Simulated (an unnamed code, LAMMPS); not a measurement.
# Glassy 87SiO2-4Na2O-4ZnO-4SrO (mol %) (67 atoms): cheaper and dearer calculations compared

One fixed geometry of glassy 87SiO2-4Na2O-4ZnO-4SrO (mol %) (67 atoms) is solved on a ladder of settings. A setting counts as converged where the r.m.s. difference of forces stays under 1 % of the r.m.s. force.

Calculated with the unnamed code; Kohn-Sham DFT, PBE, PAW (set soft_2), plane waves.

## (1) The starting structure

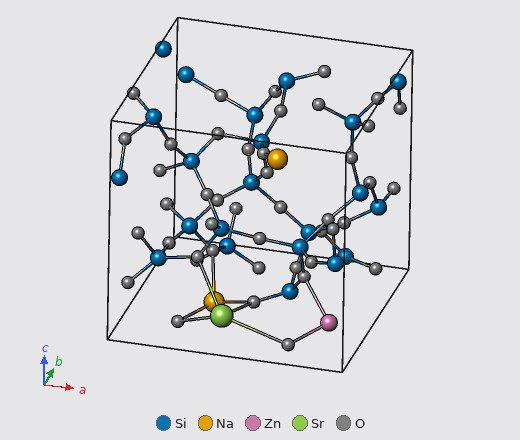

The cell as given, slightly off an axis (silicon blue, sodium orange, zinc pink, strontium green, oxygen grey). Bonds to atoms that aren't drawn are left out. Some periodic images of atoms are drawn too.

The cell holds 67 atoms: 20 Si, 2 Na, 1 Zn, 1 Sr and 43 O. Cell: a = 9.749 Å, b = 9.749 Å, c = 9.749 Å, α = 90.0°, β = 90.0°, γ = 90.0°. 67 atoms (20 Si, 2 Na, 1 Zn, 1 Sr, 43 O) placed at random at 2.44 g/cm³, melted at 4000 K for 10 ps at fixed volume with the Morse and Coulomb pair potential with partial charges (Pedone, Malavasi, Menziani, Cormack and Segre, J. Phys. Chem. B 110, 11780 (2006)). Quenched from 4000 K to 300 K at 50 K/ps and fixed volume, held 10 ps at zero pressure.

Before any run, some limits are plain. The quench rate of 50 K/ps far exceeds what a furnace or splat quench reaches, so expect more defects and frozen-in strain than in a real sample. The network of bonds at the start is that of the classical potential that made the cell, and needn't be the one that DFT or experiment would give. Only the Γ point is sampled in the main run, in a cell whose shortest periodic width is 10 Å.

## (2) The classical run that made the cell

A classical potential makes the cell.

This step: classical MD, Morse and Coulomb pair potential with partial charges (Pedone, Malavasi, Menziani, Cormack and Segre, J. Phys. Chem. B 110, 11780 (2006)) (LAMMPS 22 Jul 2025 - Update 4).

in.lmp reads:

```
# melt-quench of Si20Na2Zn1Sr1O43
units metal
atom_style charge
boundary p p p
region box block 0 9.9595 0 9.9595 0 9.9595
create_box 5 box
mass 1 28.0850   # Si
mass 2 22.9898   # Na
mass 3 65.3800   # Zn
mass 4 87.6200   # Sr
mass 5 15.9990   # O
create_atoms 1 random 20 394252 NULL overlap 1.5 maxtry 2000
create_atoms 2 random 2 394259 NULL overlap 1.5 maxtry 2000
create_atoms 3 random 1 394266 NULL overlap 1.5 maxtry 2000
create_atoms 4 random 1 394273 NULL overlap 1.5 maxtry 2000
create_atoms 5 random 43 394280 NULL overlap 1.5 maxtry 2000
pair_style hybrid/overlay pedone 5.5 coul/long 8.0
pair_coeff * * coul/long
pair_coeff 1 5 pedone 0.340554 2.006700 2.100000 1   # Si-O
pair_coeff 2 5 pedone 0.023363 1.763867 3.006315 5   # Na-O
pair_coeff 3 5 pedone 0.001221 3.150679 2.851850 1   # Zn-O
pair_coeff 4 5 pedone 0.019623 1.886000 3.328330 3   # Sr-O
pair_coeff 5 5 pedone 0.042395 1.379316 3.618701 22   # O-O
set type 1 charge 2.4
set type 2 charge 0.6
set type 3 charge 1.2
set type 4 charge 1.2
set type 5 charge -1.2
kspace_style pppm 1.0e-4
neigh_modify delay 0 every 1 check yes
thermo_style custom step time temp pe press density
thermo_modify norm yes
timestep 0.002
thermo 100
# [... 15 lines left out ...]
fix md all nvt temp 4000 300 0.2
run 37000 post no
unfix md
thermo 1666
fix md all npt temp 300 300 0.2 iso 0 0 2
run 5000 post no
unfix md
write_dump all custom glass.dump id type xs ys zs modify sort id
```

Started as:

```sh
> lmp -in in.lmp -log none -nocite
```

Numbers of over 12 decimals in the logs are rounded to 6 here.

The program printed:

```text
LAMMPS (22 Jul 2025 - Update 4)
Created orthogonal box = (0 0 0) to (9.9595 9.9595 9.9595)
Created 20 atoms
Created 2 atoms
Created 1 atoms
Created 1 atoms
Created 43 atoms
PPPM initialization ...
  G vector (1/distance) = 0.390582
  grid = 12 12 12
  estimated relative force accuracy = 4.035746e-05
   Step          Time           Temp          PotEng         Press         Density
         0   0              0             -3.2017173      482826.69      2.4349828
        77   0.154          0             -16.281081     -14395.172      2.4349828
77 steps with 67 atoms
Minimization stats:
  Stopping criterion = energy tolerance
  Energy initial, next-to-last, final =
     -3.20171728731004  -16.2795734221075  -16.2810811024727
  Force two-norm initial, final = 243.81523 2.2226535
  Iterations, force evaluations = 77 97
   Step          Time           Temp          PotEng         Press         Density
[... 7 lines left out ...]
      2499   4.998          3657.6473     -15.856148      41722.714      2.4349828
      3332   6.664          4307.1491     -15.888324     -23622.121      2.4349828
      4165   8.33           3855.6927     -15.763745     -14393.228      2.4349828
      4998   9.996          3746.8361     -15.826623      5084.0652      2.4349828
      5831   11.662         4103.4999     -15.892321      3018.2594      2.4349828
[... 1 line left out ...]
5000 steps with 67 atoms
   Step          Time           Temp          PotEng         Press         Density
[... 12 lines left out ...]
37000 steps with 67 atoms
   Step          Time           Temp          PotEng         Press         Density
[... 1 line left out ...]
     43316   86.632         278.84699     -16.499035     -9386.53        2.5346057
     44982   89.964         301.68003     -16.494437     -4844.281       2.6081967
     46648   93.296         303.90185     -16.500219      12662.939      2.6016069
     48000   96             338.31763     -16.496289     -6310.7924      2.5965358
5000 steps with 67 atoms
```

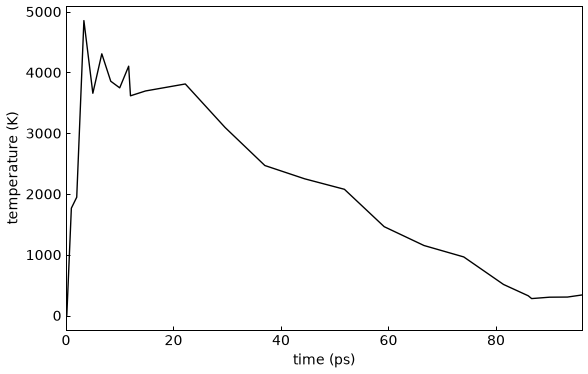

Temperature, plotted against time.

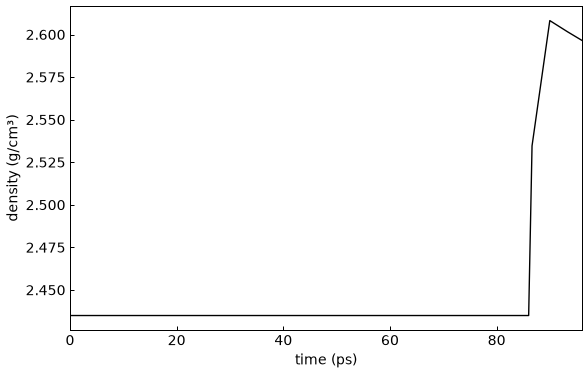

Density against time.

## (3) Plane-wave single point

The first run fixes the reference, at a cutoff of 420 eV.

input.yaml reads:

```yaml
crystal:
  lattice:
    - [9.74851, 0.0, 0.0]
    - [0.0, 9.74851, 0.0]
    - [0.0, 0.0, 9.74851]
  atoms:
    - { symbol: Si, position: [0.1896, 0.55119, 0.28835] }
    - { symbol: Si, position: [0.93834, 0.74019, 0.39657] }
    - { symbol: Si, position: [0.94388, 0.06737, 0.45659] }
    - { symbol: Si, position: [0.64746, 0.73082, 0.24223] }
    - { symbol: Si, position: [0.14738, 0.23042, 0.28703] }
    - { symbol: Si, position: [0.28646, 0.78529, 0.10073] }
    - { symbol: Si, position: [0.34961, 0.94641, 0.63209] }
    - { symbol: Si, position: [0.51931, 0.812, 0.87695] }
    - { symbol: Si, position: [0.0408, 0.99705, 0.74709] }
    - { symbol: Si, position: [0.65124, 0.44054, 0.11055] }
    - { symbol: Si, position: [0.74762, 0.93528, 0.0516] }
    - { symbol: Si, position: [0.89646, 0.47272, 0.90411] }
    - { symbol: Si, position: [0.41532, 0.67348, 0.46341] }
    - { symbol: Si, position: [0.73119, 0.29302, 0.39381] }
    - { symbol: Si, position: [0.41367, 0.22311, 0.46462] }
    - { symbol: Si, position: [0.22976, 0.41415, 0.65419] }
    - { symbol: Si, position: [0.92772, 0.49326, 0.57626] }
    - { symbol: Si, position: [0.00188, 0.78004, 0.95997] }
    - { symbol: Si, position: [0.4941, 0.53154, 0.72601] }
    - { symbol: Si, position: [0.11245, 0.24715, 0.91788] }
    - { symbol: Na, position: [0.32768, 0.449, 0.00957] }
    - { symbol: Na, position: [0.65358, 0.20212, 0.82609] }
    - { symbol: Zn, position: [0.87536, 0.23342, 0.09841] }
    - { symbol: Sr, position: [0.4554, 0.10398, 0.12774] }
    - { symbol: O, position: [0.76234, 0.42745, 0.98653] }
    - { symbol: O, position: [0.03149, 0.10573, 0.87153] }
    - { symbol: O, position: [0.99752, 0.34877, 0.96046] }
    - { symbol: O, position: [0.31017, 0.52706, 0.73884] }
    - { symbol: O, position: [0.89393, 0.4694, 0.74365] }
    - { symbol: O, position: [0.96014, 0.61881, 0.95322] }
    - { symbol: O, position: [0.29832, 0.57865, 0.40927] }
    - { symbol: O, position: [0.52078, 0.35616, 0.08193] }
    - { symbol: O, position: [0.93872, 0.03999, 0.62596] }
    - { symbol: O, position: [0.17067, 0.30855, 0.77282] }
    - { symbol: O, position: [0.41396, 0.07717, 0.55388] }
    - { symbol: O, position: [0.73449, 0.35086, 0.23275] }
    - { symbol: O, position: [0.44461, 0.90881, 0.77167] }
    - { symbol: O, position: [0.31936, 0.21071, 0.32694] }
    - { symbol: O, position: [0.14431, 0.40348, 0.27328] }
    - { symbol: O, position: [0.08634, 0.45392, 0.57177] }
    - { symbol: O, position: [0.27073, 0.61927, 0.15595] }
    - { symbol: O, position: [0.74129, 0.09814, 0.04168] }
    - { symbol: O, position: [0.08045, 0.1544, 0.42642] }
    - { symbol: O, position: [0.19563, 0.9822, 0.68171] }
    - { symbol: O, position: [0.32336, 0.32732, 0.55707] }
    - { symbol: O, position: [0.92161, 0.66007, 0.54382] }
    - { symbol: O, position: [0.81755, 0.15465, 0.40333] }
    - { symbol: O, position: [0.23592, 0.22547, 0.01264] }
    - { symbol: O, position: [0.56729, 0.26277, 0.42319] }
    - { symbol: O, position: [0.5076, 0.57658, 0.56789] }
    - { symbol: O, position: [0.66322, 0.8694, 0.9144] }
    - { symbol: O, position: [0.53708, 0.66366, 0.81251] }
    - { symbol: O, position: [0.79885, 0.72, 0.3141] }
    - { symbol: O, position: [0.81942, 0.39835, 0.48232] }
    - { symbol: O, position: [0.29221, 0.8887, 0.22453] }
    - { symbol: O, position: [0.54253, 0.38846, 0.74906] }
    - { symbol: O, position: [0.63265, 0.59717, 0.1417] }
    - { symbol: O, position: [0.36201, 0.80909, 0.54254] }
    - { symbol: O, position: [0.41562, 0.80954, 0.00898] }
    - { symbol: O, position: [0.99456, 0.8427, 0.80885] }
    - { symbol: O, position: [0.65742, 0.88649, 0.17692] }
    - { symbol: O, position: [0.52666, 0.72686, 0.34174] }
    - { symbol: O, position: [0.06146, 0.65753, 0.31947] }
    - { symbol: O, position: [0.95741, 0.90176, 0.40971] }
    - { symbol: O, position: [0.8961, 0.86507, 0.05071] }
    - { symbol: O, position: [0.15416, 0.80051, 0.00962] }
    - { symbol: O, position: [0.03552, 0.17312, 0.18498] }
kpoints:
  mp_grid: { grid: [1, 1, 1] }
hamiltonian:
  xc: pbe
scf:
  occupations: { method: fermi_dirac, width: 0.025 }
output:
  forces: true
  stress: true
  populations: true
  dos:
    method: { smearing: { sigma: 0.08 } }
    de: 0.1
    projected: { site_lists: { Na: [Na], O: [O], Si: [Si], Sr: [Sr], Zn: [Zn] } }
  eigenvalues: true
  write_density: true
  write_potential: true
  volumetric_format: npy
```

Started as:

```sh
> dft run input.yaml --threads 4 --pin off --max-ram 8192MiB --backend cpu --events-out ev --progress --plain --runs-dir out
```

The program printed:

```text
Engine: dft, aarch64-unknown-linux-gnu
Pseudopotentials: kind: paw
Pseudopotential: Si, paw, valence charge 4, recommended cutoff 420 eV (normal), Si.paw
Pseudopotential: Na, paw, valence charge 9, recommended cutoff 420 eV (normal), Na.paw
Pseudopotential: Zn, paw, valence charge 12, recommended cutoff 420 eV (normal), Zn.paw
Pseudopotential: Sr, paw, valence charge 10, recommended cutoff 420 eV (normal), Sr.paw
Pseudopotential: O, paw, valence charge 6, recommended cutoff 420 eV (normal), O.paw
[... 5 lines on functional and potentials left out ...]
Crystal: 67 atoms, lattice volume = 926.435 Å³
Basis set: ecut = 420 eV, 18037 PW (Γ), exchange–correlation on 144×144×144 points (8 copies of the dense FFT grid, shifted against one another)
Bands: 256, of which v1, the nominal top of the filled ones, is band 189 counted from 1 (188 counted from 0)
Symmetry: 1 space group operations
Space group: P1 (ITA 1), of the structure as read, at distance tolerance 9.7e-5 Å
k-points: 1
[... 11 lines on functional and potentials left out ...]
Initial density: superposition of atomic densities (neutral atoms: chi_scale 0, normalization atom), corrected by the library's trained network
Initial wavefunctions: pseudopotential atomic-orbital guess
Functional: x = pbe(κ = 0.804, μ = 0.219515), c = pbe(β = 0.066725)
SCF iter   1: F=—  HF=-47016.933305 eV  |F-HF|=—  |Δ(HF+E_count)|=         —  Δρ=2.12e-3  dr2=4.42e-2  ethr=1.77e-3  ⟨swp⟩=7.0  Hψ=1327  notcnv=0  defer=17
preconditioner: auto → Resta (q_TF=auto, 2.350 Å⁻¹)  ε∞=3.0  [insulator: Δε(μ)=2.725 eV  Ē_g=16.466 eV  σ=0.025 eV  W_gap=1.00  n_scr=202 (ndim 8)  ℏωp=23.5 eV  f_vac=0.178  D(μ)=0.00/eV (n_scr^D=0)  ε∞_Penn≈3.0]
SCF iter   2: F=—  HF=-47016.935817 eV  |F-HF|=—  |Δ(HF+E_count)|=   2.51e-3  Δρ=1.09e-3  dr2=1.01e-2  ethr=1.17e-5  ⟨swp⟩=2.0  Hψ=482  notcnv=0  defer=63
SCF iter   3: F=—  HF=-47016.938316 eV  |F-HF|=—  |Δ(HF+E_count)|=   2.50e-3  Δρ=4.68e-4  dr2=3.01e-3  ethr=2.68e-6  ⟨swp⟩=2.0  Hψ=339  notcnv=0  defer=63
SCF iter   4: F=—  HF=-47016.938428 eV  |F-HF|=—  |Δ(HF+E_count)|=   1.12e-4  Δρ=1.65e-4  dr2=2.95e-4  ethr=7.96e-7  ⟨swp⟩=2.0  Hψ=336  notcnv=0  defer=63
SCF iter   5: F=—  HF=-47016.938446 eV  |F-HF|=—  |Δ(HF+E_count)|=   1.83e-5  Δρ=9.04e-5  dr2=7.14e-5  ethr=7.80e-8  ⟨swp⟩=2.0  Hψ=377  notcnv=0  defer=63
SCF iter   6: F=—  HF=-47016.940140 eV  |F-HF|=—  |Δ(HF+E_count)|=   1.69e-3  Δρ=3.00e-5  dr2=7.14e-6  ethr=1.89e-8  ⟨swp⟩=2.0  Hψ=377  notcnv=0  defer=63
SCF iter   7: F=—  HF=-47016.940142 eV  |F-HF|=—  |Δ(HF+E_count)|=   2.35e-6  Δρ=1.39e-5  dr2=1.69e-6  ethr=1.89e-9  ⟨swp⟩=2.0  Hψ=381  notcnv=0  defer=63
SCF iter   8: F=—  HF=-47016.940143 eV  |F-HF|=—  |Δ(HF+E_count)|=   6.49e-7  Δρ=4.61e-6  dr2=2.33e-7  ethr=4.46e-10  ⟨swp⟩=2.0  Hψ=335  notcnv=0  defer=63
SCF iter   9: F=-47016.940143 eV  HF=-47016.940143 eV  |F-HF|=5.20e-9  |Δ(HF+E_count)|=   1.60e-7  Δρ=2.34e-6  dr2=4.99e-8  ethr=2.65e-11  ⟨swp⟩=20.0  Hψ=2353  notcnv=0
SCF 1 converged in 9 iterations: F = -47016.940143 eV  dr2 = 4.99e-8
  greatest PAW one-centre occupation: 0.999 electrons in one spin orbital (limit 2), on the Na atom at site 20 (counted from 0), in its partial waves of l = 0
WARN: The input density's exchange-correlation potential varies sharply where the density is thin. Do not read a vacuum level from v_tot or v_xc, or from such a field of the output density. On a cell that repeats whose density bears no net charge and no dipole along the vacuum's axis use v_es (v_loc + v_h of the components); [...]
SCF converged after 9 iterations
Free energy (F): -47016.940143 eV
Harris-Foulkes:  -47016.940143 eV  (|F-HF|=5.20e-9)
Internal energy: -47016.940143 eV  (E = F + TS)
E sigma→0 (E₀):  -47016.940143 eV
Fermi energy:    5.537712 eV
--- Per-component energies (eV) ---
  E_band       = -2083.054641
  E_kinetic    = 9206.675474
  E_local      = -29440.224540  (includes V_loc(G=0)·N_el)
  E_nonlocal   = 3605.390819
  E_hartree    = 11028.282920
  E_xc         = -4699.085498
  E_vxc        = -5343.786608  (∫ρ·V_xc dr)
  E_paw        = -22155.576004  (= ΣΔE_a)
  E_vpaw       = -2167.779741  (= ΣTr[D̂ρ^β])
  E_aug_tail   = 0.110281  (compensation charges beyond the density's cutoff)
  E_ewald      = -14562.513596
  E_smearing   = -0.000000  (= −TS)
  E_closure    = -0.000000  (closes the sum)
  Σ components = -47016.940143   (vs F -47016.940143, Δ=0.00e0)
--- Forces (eV/Å), atoms counted from 1 ---
  atom   1  Si     0.37886341     5.96076360    -0.08381812
  atom   2  Si     0.49607519    -0.92484158    -0.04624830
  atom   3  Si     2.32662460    -2.89155977     1.52057030
  atom   4  Si     2.94320697    -0.41664443    -0.08350845
  atom   5  Si    -0.02985903     0.17124057     1.17728164
  atom   6  Si    -1.34029480    -0.18300695     4.29798296
  atom   7  Si     0.25711751    -0.54599520     1.32294581
  atom   8  Si    -2.26541929    -1.37890430     0.06178546
  atom   9  Si     0.86812702    -1.83488665     0.42186853
  atom  10  Si    -0.06733530    -1.28881231     0.26384096
  atom  11  Si     0.74077489    -0.59365572    -2.78223465
  atom  12  Si     1.59348852     1.53446145     0.51979816
  atom  13  Si     3.13111064     1.24604872     0.66919077
  atom  14  Si    -0.74410023     0.88735934    -0.94174115
[...]
atom  66  O     -0.98022287     0.07741481    -1.13289695
  atom  67  O     -0.50570442    -0.29091337    -0.93985882
  max |Σ_I F_I| component: 1.16e-4 eV/Å
--- Stress (GPa, compression-positive) ---
        5.233408      -0.812080      -0.273868
       -0.812082       2.457383       1.641638
       -0.273868       1.641643       6.486611
  P = ⅓ Tr σ = 4.7258 GPa (47.258 kbar)
--- Band table (eV) ---
  k-point 0: bands = ["-47.3836", "-45.8499", "-30.3620", "-19.3600", [... 240 levels ...], "13.1804", "13.1835", "13.2487", "13.2723", "13.3211", "13.4278", "13.4873", "13.5537", "13.5954", "13.6271", "13.6512", "13.7529"]
--- Löwdin populations: 67 sites ---
  site symbol       q [e]
     0     Si      2.2177
     1     Si      2.2036
     2     Si      2.2034
[...]
66      O      6.9354
  spilling = 0.012632 (of n_electrons = 378.000000)
```

Wall time 18 s (4 threads of Arm Neoverse N1, shared host); peak memory 1.1 GiB.

The program notes that the exchange-correlation potential is rough where the density is thin.

The run gave:

| Quantity | Value |
| --- | --- |
| free energy | -47016.9401 eV |
| free energy per atom | -701.7454 eV/atom |
| SCF cycles | 9 |
| pressure | 4.726 GPa |
| r.m.s. force component | 1.45 eV/Å |
| longest force | 5.973 eV/Å |
| Fermi energy | 5.538 eV |
| gap (highest filled to lowest empty level) | 2.654 eV |
| spilling of the projection | 0.01263 |

The r.m.s. force component of 1.4 eV/Å and the pressure of 4.7 GPa set the scale for the differences below.

## (4) Norm-conserving potentials (1240 eV)

The potentials are swapped, which tests an error that a higher cutoff doesn't remove. The valence count goes from 378 to 386 electrons, so the frozen core changes too. Besides, the cutoff goes from 420 to 1240 eV.

This step: Kohn-Sham DFT, PBE, norm-conserving pseudopotentials, plane waves (unnamed code).

input.yaml, the sections that differ from step 3:

```yaml
hamiltonian:
  xc: pbe
  pseudopotentials: { kind: nc }
output:
  forces: true
  stress: true
  populations: true
  dos:
    method: { smearing: { sigma: 0.1 } }
    de: 0.1
    projected: { site_lists: { Na: [Na], O: [O], Si: [Si], Sr: [Sr], Zn: [Zn] } }
  eigenvalues: true
# crystal, kpoints, scf: as in step 3
```

The program printed:

```text
[...]
Crystal: 67 atoms, lattice volume = 926.435 Å³
Basis set: ecut = 1240 eV, 91911 PW (Γ), exchange–correlation on 240×240×240 points (8 copies of the dense FFT grid, shifted against one another)
Bands: 260, of which v1, the nominal top of the filled ones, is band 193 counted from 1 (192 counted from 0)
Symmetry: 1 space group operations
[...]
k-points: 1
[...]
SCF iter   1: F=—  HF=-31487.728004 eV  |F-HF|=—  |Δ(HF+E_count)|=         —  Δρ=1.30e-1  dr2=1.49e2  ethr=3.10e-3  ⟨swp⟩=8.0  Hψ=1352  notcnv=0  defer=30
[...]
SCF iter  11: F=—  HF=-31436.218437 eV  |F-HF|=—  |Δ(HF+E_count)|=   6.08e-7  Δρ=1.58e-5  dr2=1.70e-6  ethr=9.46e-10  ⟨swp⟩=2.0  Hψ=374  notcnv=0  defer=63
SCF iter  12: F=-31436.218436 eV  HF=-31436.218436 eV  |F-HF|=5.00e-9  |Δ(HF+E_count)|=   4.33e-7  Δρ=2.93e-6  dr2=7.34e-8  ethr=2.59e-11  ⟨swp⟩=18.0  Hψ=2204  notcnv=0
SCF 1 converged in 12 iterations: F = -31436.218436 eV  dr2 = 7.34e-8
SCF converged after 12 iterations
Free energy (F): -31436.218436 eV
[...]
Internal energy: -31436.218436 eV  (E = F + TS)
E sigma→0 (E₀):  -31436.218436 eV
Fermi energy:    5.597236 eV
[...]
Σ components = -31436.218436   (vs F -31436.218436, Δ=0.00e0)
--- Forces (eV/Å), atoms counted from 1 ---
  atom   1  Si     0.37294137     5.96240757    -0.08227713
  atom   2  Si     0.51181996    -0.91991217    -0.03351545
  atom   3  Si     2.32168906    -2.91701277     1.52747347
  atom   4  Si     2.95819413    -0.39895811    -0.10448550
[...]
atom  67  O     -0.57178904    -0.30108685    -0.99142837
  max |Σ_I F_I| component: 3.85e-4 eV/Å
--- Stress (GPa, compression-positive) ---
        5.346952      -0.802820      -0.260407
       -0.802820       2.565567       1.657743
       -0.260407       1.657743       6.584972
  P = ⅓ Tr σ = 4.8325 GPa (48.325 kbar)
--- Band table (eV) ---
[...]
--- Löwdin populations: 67 sites ---
  site symbol       q [e]
     0     Si      2.1742
     1     Si      2.1604
     2     Si      2.1604
[...]
66      O      6.9468
  spilling = 0.011649 (of n_electrons = 386.000000)
```

The job ended after 88 s (4 threads; peak memory 3.6 GiB).

Forces differ from the reference by 17 meV/Å r.m.s., 1.2 % of their size; the pressure by +0.11 GPa. It took 88 s and 12 cycles; the reference's time can't be set against it, since the two runs asked for unlike analyses.

(Part 1 of 3 ends here.)

[Logs are printed without paths, hosts, clocks, repeated set-up lines and the standing remarks that a program may print on its own settings, such as how far it seeks lower states.]

[Hosts, paths, dates, database ids (printed as entryN), source tags and the programs' standing remarks are cut or masked in the printed files.]
